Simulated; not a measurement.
# Phonons of CsI

CsI, cubic, space group Fm3̄m (No. 225); a = 7.454 Å. The plot shows phonons computed with LDA by linear response on a 2 × 2 × 2 mesh of wavevectors (a plane-wave cutoff of 420 eV and 4 × 4 × 4 k-points). The density of states beside it is slightly smoothed.

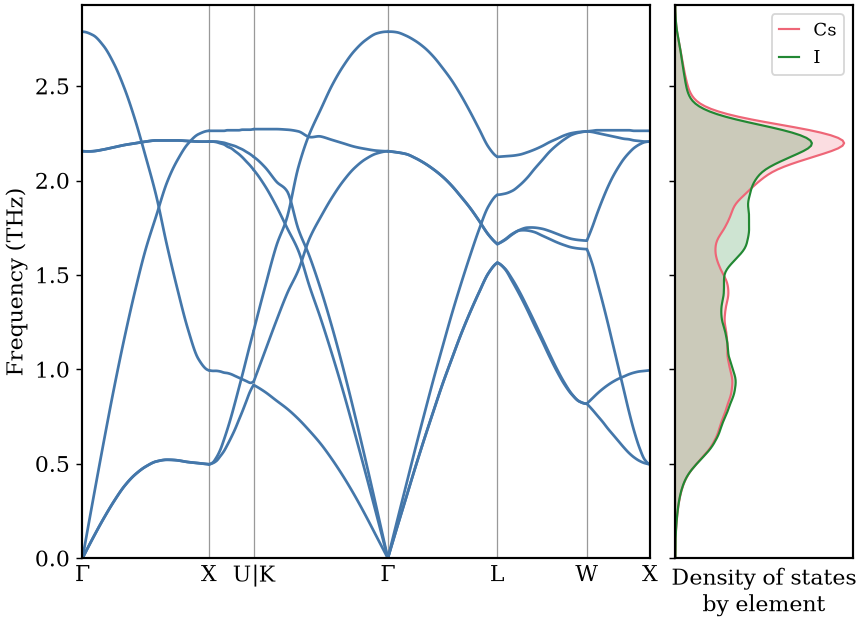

**What is the highest frequency on the path, in THz and in meV?** 2.79 THz, which is 11.5 meV.

**What do the slopes of the acoustic branches at Γ tell?** The slopes of the acoustic branches next to Γ give speeds of sound towards X of 1.0 km/s for the two transverse waves and 2.8 km/s for the longitudinal one.

**Which of the acoustic branches coincide along a line from Γ?** Along Γ–X, for example, the two lowest branches coincide: they are the transverse acoustic pair, which reaches 0.50 THz at X.

**How many atoms does the primitive cell hold, judging by the number of branches?** Two: there are 6 branches, three for each atom.

The LO–TO splitting is included. It puts the highest mode at Γ, approached from X, at 2.79 THz; without it all modes there would lie at 2.15 THz or below.

CsI normally takes another structure (Pm3̄m).

Cost of the run (DFPT phonons, LDA, CsI, 2 atoms, k-mesh 4×4×4, cutoff 420 eV, q-mesh 2×2×2): 21 s of wall time on 2 threads of Intel Xeon Platinum 8375C at 2.90GHz (Ice Lake), shared host.
